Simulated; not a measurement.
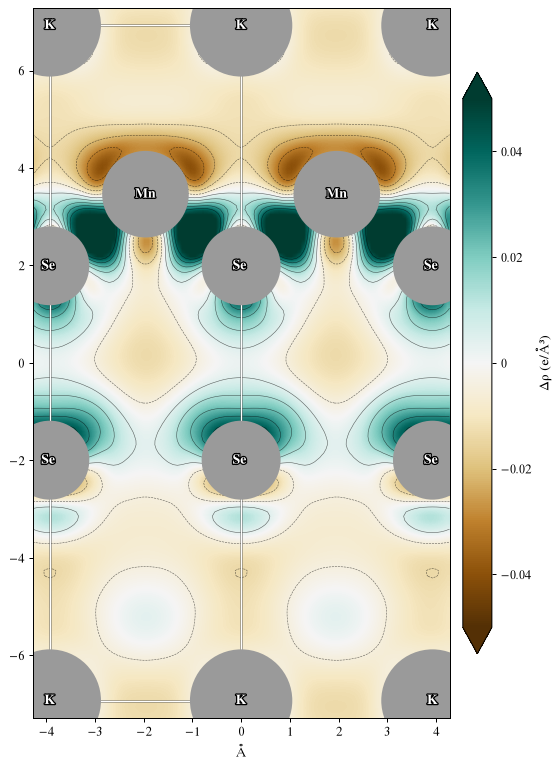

*KMnSe2. Deformation density (self-consistent density less superposed neutral spherical atoms): a map on the (100) plane of the conventional cell, with grey discs over the atomic cores. Cores are masked to 1.0 Å (K), 0.9 Å (Mn) and 0.8 Å (Se).*

Space group I-4m2; not relaxed (largest force 0.5 eV/Å); the calculation finds a residual pressure of about −4 GPa at this fixed cell; spin-polarised. Net moment 4.0 μB in the 4-atom cell of the calculation; other magnetic orders weren't tried. The cell comes from a database of computed structures, not from a measurement.

The calculation used DFT LDA, scalar-relativistic, plane waves, PAW.

Core electrons are frozen (PAW), so the fields are smoothed inside the atomic spheres.

```
K Mn Se
1.0
     3.92571    0.00000    0.00000
     0.00000    3.92571    0.00000
     0.00000    0.00000   13.85340
K Mn Se
2 2 4
Direct
  0.00000 0.00000 0.00000
  0.50000 0.50000 0.50000
  0.50000 0.00000 0.25000
  0.00000 0.50000 0.75000
  0.00000 0.00000 0.35604
  0.50000 0.50000 0.85604
  0.50000 0.50000 0.14396
  0.00000 0.00000 0.64396
```

Describe the bonding charge.

Answer. Mn–Se (2.45 Å): Δρ is +0.09 e/Å³ at the midpoint, with a peak of 0.1 e/Å³ 1.1 Å from Se: a build-up of bond charge.
K–Se (3.42 Å): Δρ is about zero at the midpoint, so little or no bond charge builds up halfway (this contact isn't in the plane drawn).
Over the whole cell, outside the masked cores, the largest gain, 0.1 e/Å³, lies 1.1 Å from a selenium nucleus and 1.4 Å from a manganese one, and the largest loss, 0.04 e/Å³, lies 1.1 Å from a manganese nucleus.
The rearranged charge, half the integral of |Δρ|, is about 0.14 e an atom.
Bader charges: K +0.77, Mn +0.92 and Se −0.84 e.

Metal or insulator at this level?

Answer. It is metallic at this level of theory.

Time and hardware: the run behind this (4 atoms in its input) needed 93 s on 2 threads of Arm Neoverse N1. The command was `dft run input.yaml --threads 2 --pin off --max-ram 4096MiB --backend cpu --events-out ev --progress --plain --runs-dir out`. The host was shared with other jobs. The program was a development build.
